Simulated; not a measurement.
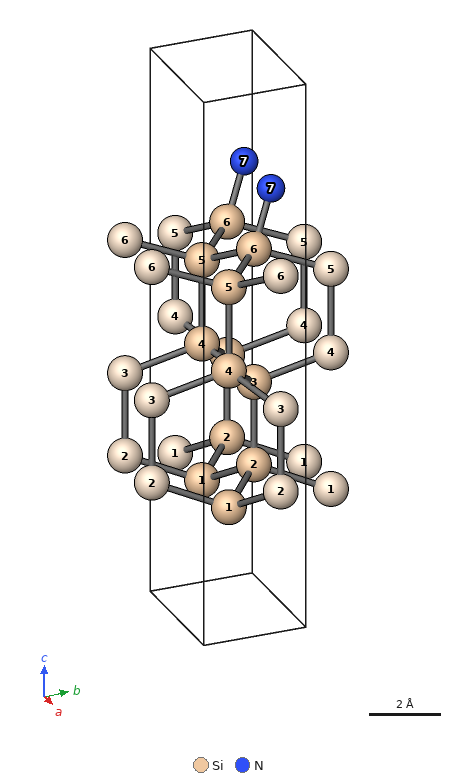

Figure 1. The input geometry (ball-and-stick view of the 2 × 1 repeat of the cell, with the vacuum cut short, seen slightly off an axis; neighbours outside the cell are drawn fainter; atoms are numbered from 1 in the order of the input). An atom can appear more than once, as a periodic image. Near neighbours in the periodic cell (some may lie outside the picture): Si has 3 Si at 2.36 Å; Si has 4 Si at 2.32 to 2.41 Å; Si has 1 N at 1.78 Å and 3 Si at 2.32 Å; N has 1 Si at 1.78 Å.

**Si₆N: geometry relaxation (part 1 of 3)**

System: Si₆N (slab, 7 atoms in the cell).
Method: DFT PBE, scalar-relativistic, plane waves, PAW, spin-polarised.

The structure derives from a Materials Project entry. The input holds or restrains some coordinates. Forces given for the steps count only the free coordinates. Figures and captions count atoms from 1; the log counts them from 0 in places.

### The program's output
```
Engine: dft, x86_64-unknown-linux-gnu
Pseudopotentials: kind: paw
Pseudopotential: Si, paw, valence charge 4, recommended cutoff 420 eV (normal), Si.paw
Pseudopotential: N, paw, valence charge 5, recommended cutoff 420 eV (normal), N.paw
Functional definition: PBE
  parameter kappa = 0.804
  parameter beta = 0.06672455060314922
  exchange = pbe_x(kappa = kappa, mu = beta*pi^2/3)
  correlation = pbe_c(beta = beta)
Crystal: 7 atoms, lattice volume = 289.437 Å³
Basis set: ecut = 420 eV, 5667 PW (Γ), exchange–correlation on 54×54×320 points (8 copies of the dense FFT grid, shifted against one another)
Bands: 23, of which v1, the nominal top of the filled ones, is band 15 counted from 1 (14 counted from 0)
Symmetry: 1 space group operations
k-points: 41 of 81 (time reversal used)
Non-local potential: Si, projectors of the file, l = 0: 2, l = 1: 2, l = 2: 2
Non-local potential: N, projectors of the file, l = 0: 2, l = 1: 2, l = 2: 1
PAW form: soft (Blöchl's): semilocal exchange-correlation on the pseudo side does not see the compensation charge
PAW one-centre angular grid: Si, 110 points (default); XC on 64 Gauss nodes
PAW one-centre angular grid: N, 110 points (default); XC on 64 Gauss nodes
Initial density: superposition of atomic densities (neutral atoms: chi_scale 0, normalization atom)
Starting moments: Σ|m| = 3 μB on 1 of 7 sites
Initial wavefunctions: pseudopotential atomic-orbital guess
Functional: x = pbe(κ = 0.804, μ = 0.2195149727645171), c = pbe(β = 0.06672455060314922)
SCF iter   1: F=—  HF=-4194.190441 eV  |F-HF|=—  |Δ(HF+E_count)|=         —  Δρ=4.27e-2 (↑1.80e-2 ↓4.27e-2)  dr2=2.26e1  dr2_m=1.49e0  M=1.076 μB ∫|m|=1.615 μB  β_m=0.30  ethr=3.10e-3  p=-0.000 e·Å  D=-1.22e-8 V/Å  ΔV_dip=0.00 eV  dr2_dipole=1.37e1  V_vac-E_F(+/−)=6.54/6.54 eV  ⟨swp⟩=10.1  Hψ=13775  notcnv=0
efield: sawtooth ramp at fractional position 0.8504 (placed from the atoms, in the widest stretch of the axis that holds none; the zero of the levels goes with the place), width 0.0400; the density the first Hamiltonian is built on has a dipole p = -0.000 e·Å; the dipole correction subtracts the counter field D = -1.22e-8 V/Å, which shifts the + side's vacuum level by +0.00 eV against the − side's; the planar-averaged density in the ramp window peaks in size at 3.0e-8 e/Å³
preconditioner: auto → LDOS  [metal: Δε(μ)=0.009 eV  Ē_g=8.028 eV  σ=0.050 eV  W_gap=0.10  n_scr=12 (ndim 8)  ℏωp=11.5 eV  f_vac=0.456  D(μ)=4.67/eV (n_scr^D=12)]
spin=Collinear: LDOS preconditioning applied to the charge; magnetization (m = ρ↑ − ρ↓) channel mixes plain (no charge-response kernel on spin).
SCF iter   2: F=—  HF=-4194.419501 eV  |F-HF|=—  |Δ(HF+E_count)|=   2.29e-1  Δρ=3.53e-2 (↑1.28e-2 ↓3.53e-2)  dr2=2.58e1  dr2_m=8.59e-1  M=0.965 μB ∫|m|=1.446 μB  β_m=0.30  ethr=3.10e-3  p=-0.030 e·Å  D=-1.85e-2 V/Å  ΔV_dip=0.42 eV  dr2_dipole=1.68e1  V_vac-E_F(+/−)=6.73/6.32 eV  ⟨swp⟩=2.4  Hψ=3234  notcnv=0  defer=46  κ⁻¹=1.0e0(r=1)
SCF iter   3: F=—  HF=-4197.359528 eV  |F-HF|=—  |Δ(HF+E_count)|=    2.94e0  Δρ=4.85e-2 (↑2.64e-2 ↓4.85e-2)  dr2=5.34e1  dr2_m=6.67e-1  M=0.797 μB ∫|m|=1.047 μB  β_m=0.30  ethr=3.10e-3  p=0.067 e·Å  D=4.20e-2 V/Å  ΔV_dip=-0.95 eV  dr2_dipole=3.03e1  V_vac-E_F(+/−)=7.07/8.02 eV  ⟨swp⟩=2.8  Hψ=3627  notcnv=0  defer=46  κ⁻¹=8.2e-2(r=2)
SCF iter   4: F=—  HF=-4193.989068 eV  |F-HF|=—  |Δ(HF+E_count)|=    3.37e0  Δρ=1.73e-2 (↑1.08e-2 ↓1.73e-2)  dr2=1.33e1  dr2_m=1.04e-1  M=0.934 μB ∫|m|=1.514 μB  β_m=0.30  ethr=3.10e-3  p=-0.179 e·Å  D=-1.12e-1 V/Å  ΔV_dip=2.52 eV  dr2_dipole=7.19e0  V_vac-E_F(+/−)=7.23/4.71 eV  ⟨swp⟩=3.0  Hψ=4703  notcnv=0  defer=206  κ⁻¹=1.6e-2(r=3)
SCF iter   5: F=—  HF=-4193.893205 eV  |F-HF|=—  |Δ(HF+E_count)|=   9.59e-2  Δρ=1.24e-2 (↑1.11e-2 ↓1.24e-2)  dr2=8.05e0  dr2_m=4.80e-2  M=0.926 μB ∫|m|=1.692 μB  β_m=0.30  ethr=3.10e-3  p=-0.203 e·Å  D=-1.27e-1 V/Å  ΔV_dip=2.86 eV  dr2_dipole=3.89e0  V_vac-E_F(+/−)=7.39/4.53 eV  ⟨swp⟩=1.0  Hψ=1903  notcnv=0  defer=206  κ⁻¹=4.0e-4(r=4)
SCF iter   6: F=—  HF=-4193.844018 eV  |F-HF|=—  |Δ(HF+E_count)|=   4.92e-2  Δρ=1.10e-2 (↑1.10e-2 ↓9.41e-3)  dr2=5.95e0  dr2_m=3.60e-2  M=0.870 μB ∫|m|=1.835 μB  β_m=0.30  ethr=3.10e-3  p=-0.207 e·Å  D=-1.29e-1 V/Å  ΔV_dip=2.91 eV  dr2_dipole=2.87e0  V_vac-E_F(+/−)=7.45/4.54 eV  ⟨swp⟩=1.0  Hψ=1776  notcnv=0  defer=202  κ⁻¹=1.1e-5(r=5)
SCF iter   7: F=—  HF=-4193.753883 eV  |F-HF|=—  |Δ(HF+E_count)|=   9.01e-2  Δρ=9.47e-3 (↑9.47e-3 ↓4.24e-3)  dr2=2.01e0  dr2_m=5.78e-2  M=0.893 μB ∫|m|=2.104 μB  β_m=1.00  ethr=3.10e-3  p=-0.207 e·Å  D=-1.29e-1 V/Å  ΔV_dip=2.91 eV  dr2_dipole=9.77e-1  V_vac-E_F(+/−)=7.55/4.63 eV  ⟨swp⟩=1.0  Hψ=1758  notcnv=0  defer=200  κ⁻¹=6.6e-6(r=6)
SCF iter   8: F=—  HF=-4193.822308 eV  |F-HF|=—  |Δ(HF+E_count)|=   6.84e-2  Δρ=5.57e-3 (↑5.57e-3 ↓5.41e-3)  dr2=1.66e-2  dr2_m=7.68e-2  M=0.965 μB ∫|m|=2.566 μB  β_m=1.00  ethr=3.10e-3  p=-0.216 e·Å  D=-1.35e-1 V/Å  ΔV_dip=3.05 eV  dr2_dipole=7.61e-7  V_vac-E_F(+/−)=7.61/4.56 eV  ⟨swp⟩=2.0  Hψ=2588  notcnv=0  defer=187  κ⁻¹=4.8e-6(r=7)
SCF iter   9: F=—  HF=-4193.920775 eV  |F-HF|=—  |Δ(HF+E_count)|=   9.85e-2  Δρ=2.99e-3 (↑1.89e-3 ↓2.99e-3)  dr2=8.48e-2  dr2_m=1.11e-2  M=1.000 μB ∫|m|=2.744 μB  β_m=1.00  ethr=5.73e-5  p=-0.217 e·Å  D=-1.36e-1 V/Å  ΔV_dip=3.06 eV  dr2_dipole=2.77e-2  V_vac-E_F(+/−)=7.53/4.47 eV  ⟨swp⟩=3.0  Hψ=3892  notcnv=0  defer=188  κ⁻¹=4.7e-6(r=8)
SCF iter  10: F=—  HF=-4193.938208 eV  |F-HF|=—  |Δ(HF+E_count)|=   1.74e-2  Δρ=1.88e-3 (↑1.42e-3 ↓1.88e-3)  dr2=1.16e-1  dr2_m=9.37e-4  M=1.000 μB ∫|m|=2.787 μB  β_m=1.20  ethr=5.73e-5  p=-0.219 e·Å  D=-1.37e-1 V/Å  ΔV_dip=3.08 eV  dr2_dipole=3.76e-2  V_vac-E_F(+/−)=7.49/4.41 eV  ⟨swp⟩=2.1  Hψ=3191  notcnv=0  defer=187
Mixer restart at iter 10: flushing history
spin-set hold released at iteration 10 (site moments contracting): the magnetisation degrees of freedom join the quasi-Newton model from the next iteration; the mixer history was flushed
SCF iter  11: F=—  HF=-4193.934696 eV  |F-HF|=—  |Δ(HF+E_count)|=   3.51e-3  Δρ=1.11e-3 (↑1.11e-3 ↓9.88e-4)  dr2=3.75e-2  dr2_m=4.52e-5  M=1.000 μB ∫|m|=2.800 μB  β_m=0.48  ethr=5.73e-5  p=-0.207 e·Å  D=-1.29e-1 V/Å  ΔV_dip=2.92 eV  dr2_dipole=1.37e-2  V_vac-E_F(+/−)=7.34/4.43 eV  ⟨swp⟩=2.3  Hψ=2528  notcnv=0  defer=187
density mixer auto → msr1: a metal under ldos (density of states about μ 0.55 of a free-electron gas's, 12 screened modes)
SCF iter  12: F=—  HF=-4193.936060 eV  |F-HF|=—  |Δ(HF+E_count)|=   1.36e-3  Δρ=5.97e-4 (↑5.97e-4 ↓5.62e-4)  dr2=1.05e-3  dr2_m=7.10e-4  M=0.995 μB ∫|m|=2.810 μB  β_m=0.61  ethr=5.73e-5  p=-0.190 e·Å  D=-1.19e-1 V/Å  ΔV_dip=2.68 eV  dr2_dipole=2.09e-4  V_vac-E_F(+/−)=7.18/4.50 eV  ⟨swp⟩=2.9  Hψ=3587  notcnv=0  defer=192
SCF iter  13: F=—  HF=-4193.938503 eV  |F-HF|=—  |Δ(HF+E_count)|=   2.44e-3  Δρ=3.41e-4 (↑2.24e-4 ↓3.41e-4)  dr2=6.03e-4  dr2_m=1.92e-4  M=0.993 μB ∫|m|=2.802 μB  β_m=0.65  ethr=3.62e-6  p=-0.186 e·Å  D=-1.16e-1 V/Å  ΔV_dip=2.62 eV  dr2_dipole=2.37e-5  V_vac-E_F(+/−)=7.17/4.56 eV  ⟨swp⟩=2.0  Hψ=3254  notcnv=0  defer=192
SCF iter  14: F=—  HF=-4193.938799 eV  |F-HF|=—  |Δ(HF+E_count)|=   2.96e-4  Δρ=5.85e-5 (↑2.83e-5 ↓5.85e-5)  dr2=2.74e-5  dr2_m=3.33e-6  M=0.994 μB ∫|m|=2.798 μB  β_m=0.67  ethr=2.08e-6  p=-0.186 e·Å  D=-1.16e-1 V/Å  ΔV_dip=2.62 eV  dr2_dipole=2.62e-6  V_vac-E_F(+/−)=7.20/4.58 eV  ⟨swp⟩=2.0  Hψ=2882  notcnv=0  defer=192
SCF iter  15: F=-4193.938808 eV  HF=-4193.938806 eV  |F-HF|=2.54e-6  |Δ(HF+E_count)|=   6.22e-6  Δρ=1.93e-5 (↑1.33e-5 ↓1.93e-5)  dr2=1.48e-6  dr2_m=4.80e-7  M=0.994 μB ∫|m|=2.797 μB  ethr=5.39e-8  p=-0.185 e·Å  D=-1.16e-1 V/Å  ΔV_dip=2.61 eV  dr2_dipole=1.38e-8  V_vac-E_F(+/−)=7.20/4.59 eV  ⟨swp⟩=15.9  Hψ=12673  notcnv=0
SCF 1 converged in 15 iterations: F = -4193.938808 eV  dr2 = 1.48e-6
  greatest PAW one-centre occupation: 0.851 electrons in one spin orbital (limit 2), on the N atom at site 6 (counted from 0), in its partial waves of l = 0
relax step   1: F+E_penalty+E_count = -4193.93880810 eV  Δ(F+E_penalty+E_count) = +0.000e0 eV  max|allowed force component| = 5.025e-1 eV/Å  Δτ_max = 0.0000 Å  (15 SCF iters, dr2 threshold 1.56e-5 eV, accepted)
Initial density: handed on by an earlier stage of this run
Starting moments: Σ|m| = 3 μB on 1 of 7 sites; this step starts from the density that it was given
Initial wavefunctions: those handed on with the density
iter 1 solved again at ethr=1.87e-5 eV; its pass at ethr=3.10e-3 eV (dr2=5.44e-3 eV) is discarded
SCF iter   1: F=—  HF=-4193.943025 eV  |F-HF|=—  |Δ(HF+E_count)|=         —  Δρ=1.04e-3 (↑4.37e-4 ↓1.04e-3)  dr2=5.35e-3  dr2_m=1.06e-3  M=0.986 μB ∫|m|=2.787 μB  β_m=1.20  ethr=1.87e-5  p=-0.185 e·Å  D=-1.16e-1 V/Å  ΔV_dip=2.61 eV  dr2_dipole=1.79e-3  V_vac-E_F(+/−)=7.21/4.60 eV  ⟨swp⟩=1.0  Hψ=5745  notcnv=0  defer=152
efield: sawtooth ramp at fractional position 0.8504 (handed on by an earlier solve), width 0.0400; the density the first Hamiltonian is built on has a dipole p = -0.185 e·Å; the dipole correction subtracts the counter field D = -1.16e-1 V/Å, which shifts the + side's vacuum level by +2.61 eV against the − side's; the planar-averaged density in the ramp window peaks in size at 1.3e-6 e/Å³
preconditioner: auto → none  [insulator: Δε(μ)=0.131 eV  Ē_g=8.080 eV  σ=0.050 eV  W_gap=0.72  n_scr=12 (ndim 8)  ℏωp=11.8 eV  f_vac=0.468  D(μ)=0.49/eV (n_scr^D=2)  ε∞_Penn≈3.1]
SCF iter   2: F=—  HF=-4193.951452 eV  |F-HF|=—  |Δ(HF+E_count)|=   8.43e-3  Δρ=9.33e-4 (↑7.89e-4 ↓9.33e-4)  dr2=9.57e-2  dr2_m=2.28e-4  M=1.000 μB ∫|m|=2.784 μB  β_m=1.20  ethr=1.84e-5  p=-0.208 e·Å  D=-1.30e-1 V/Å  ΔV_dip=2.93 eV  dr2_dipole=6.41e-2  V_vac-E_F(+/−)=7.45/4.52 eV  ⟨swp⟩=2.1  Hψ=3367  notcnv=0  defer=152  κ⁻¹=1.0e0(r=1)
density mixer auto → broyden: gapped, with few screened modes (density of states about μ 0.54 of a free-electron gas's, 12 screened modes)
SCF iter   3: F=—  HF=-4193.944177 eV  |F-HF|=—  |Δ(HF+E_count)|=   7.28e-3  Δρ=2.70e-4 (↑2.70e-4 ↓2.58e-4)  dr2=2.23e-3  dr2_m=1.61e-5  M=0.988 μB ∫|m|=2.789 μB  β_m=1.20  ethr=1.84e-5  p=-0.186 e·Å  D=-1.16e-1 V/Å  ΔV_dip=2.62 eV  dr2_dipole=7.25e-4  V_vac-E_F(+/−)=7.23/4.62 eV  ⟨swp⟩=1.5  Hψ=2551  notcnv=0  defer=159  κ⁻¹=6.6e-3(r=2)
SCF iter   4: F=—  HF=-4193.944011 eV  |F-HF|=—  |Δ(HF+E_count)|=   1.65e-4  Δρ=1.99e-4 (↑1.96e-4 ↓1.99e-4)  dr2=3.02e-4  dr2_m=2.83e-6  M=0.991 μB ∫|m|=2.788 μB  β_m=1.20  ethr=7.69e-6  p=-0.188 e·Å  D=-1.17e-1 V/Å  ΔV_dip=2.65 eV  dr2_dipole=3.56e-5  V_vac-E_F(+/−)=7.23/4.58 eV  ⟨swp⟩=1.5  Hψ=2109  notcnv=0  defer=159  κ⁻¹=7.4e-4(r=3)
SCF iter   5: F=—  HF=-4193.943985 eV  |F-HF|=—  |Δ(HF+E_count)|=   2.62e-5  Δρ=1.32e-4 (↑1.22e-4 ↓1.32e-4)  dr2=5.75e-5  dr2_m=2.29e-7  M=0.991 μB ∫|m|=2.789 μB  β_m=1.20  ethr=1.04e-6  p=-0.187 e·Å  D=-1.17e-1 V/Å  ΔV_dip=2.63 eV  dr2_dipole=8.94e-7  V_vac-E_F(+/−)=7.22/4.59 eV  ⟨swp⟩=2.1  Hψ=1951  notcnv=0  defer=159  κ⁻¹=1.2e-4(r=4)
SCF iter   6: F=-4193.943991 eV  HF=-4193.943991 eV  |F-HF|=1.85e-7  |Δ(HF+E_count)|=   5.52e-6  Δρ=5.20e-5 (↑5.20e-5 ↓5.00e-5)  dr2=9.35e-6  dr2_m=2.63e-7  M=0.991 μB ∫|m|=2.789 μB  ethr=5.44e-8  p=-0.186 e·Å  D=-1.17e-1 V/Å  ΔV_dip=2.63 eV  dr2_dipole=1.02e-6  V_vac-E_F(+/−)=7.22/4.59 eV  ⟨swp⟩=9.9  Hψ=10978  notcnv=0
SCF 2 converged in 6 iterations: F = -4193.943991 eV  dr2 = 9.35e-6
relax step   2: F+E_penalty+E_count = -4193.94399101 eV  Δ(F+E_penalty+E_count) = -5.183e-3 eV  max|allowed force component| = 3.399e-1 eV/Å  Δτ_max = 0.0123 Å  (6 SCF iters, dr2 threshold 1.58e-5 eV, accepted)
```

Time and hardware: the PBE relaxation behind this (7 atoms in its input) took 1.7 min of wall time on one thread of AMD EPYC 9R45 (Zen 5), with a peak memory of 0.85 GiB. Command: `dft run input.yaml --threads 1 --pin off --max-ram 3072MiB --backend cpu --events-out ev --progress --plain --runs-dir out`. The host was shared, so the time is rough. The program was a development build.
